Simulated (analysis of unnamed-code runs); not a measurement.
# A hopping polaron: hole on O in K₂WO₄

In K₂WO₄ (C2/m) one electron was removed, and the hole traps itself on an O atom with the lattice distorted round it. The picture follows the energy (PBEsol+U, 56 atoms) while all atoms move in a straight line from the structure with the hole on one atom to that with it on another, 3.2 Å away, keeping the lowest state found at each point.

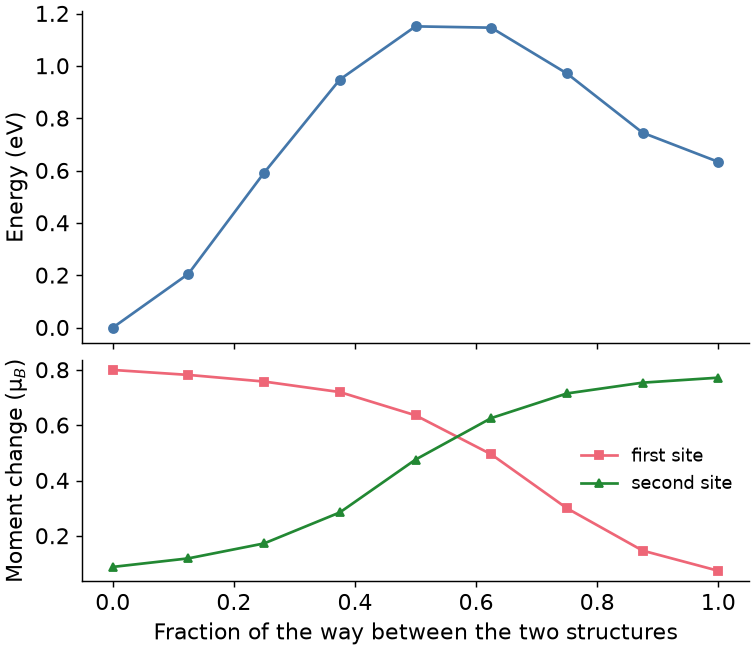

The energy rises to 1.15 eV halfway and the end lies 0.63 eV above the start. At the start the hole sits on the first O atom, whose moment differs from that in the host by 0.80 μB; at the end it sits on the second. At the top both atoms share it (0.64 and 0.48 μB). The straight line between the structures isn't the lowest path, and only a few of its points were run, so this is a rough figure for the barrier. Both the trapping and the barrier depend on the U that was chosen. Whether K₂WO₄ takes this structure at room conditions isn't tested here.

Unless a measurement is named, the values are calculated.

Wall times in the study that this comes from, which may hold more runs than are used here (K2WO4, 56 atoms, k-mesh 1×1×1, cutoff 420 eV), all on 8 threads of Arm Neoverse V2, shared host:

| run | level | charge | runs | wall time |
| --- | --- | --- | --- | --- |
| relaxation of atoms | PBEsol+U | 0 | 1 | 51 s |
| relaxation of atoms | PBEsol+U, spin-polarised | +1 | 2 | 2.6 to 4.1 min each |
| SCF, from a saved state | PBEsol+U, spin-polarised | +1 | 10 | 14 to 20 s each |
| SCF | PBEsol+U, spin-polarised | +1 | 1 | 18 s |

Each time is that of one step. Some steps read the files of earlier runs, which need not all be listed here.
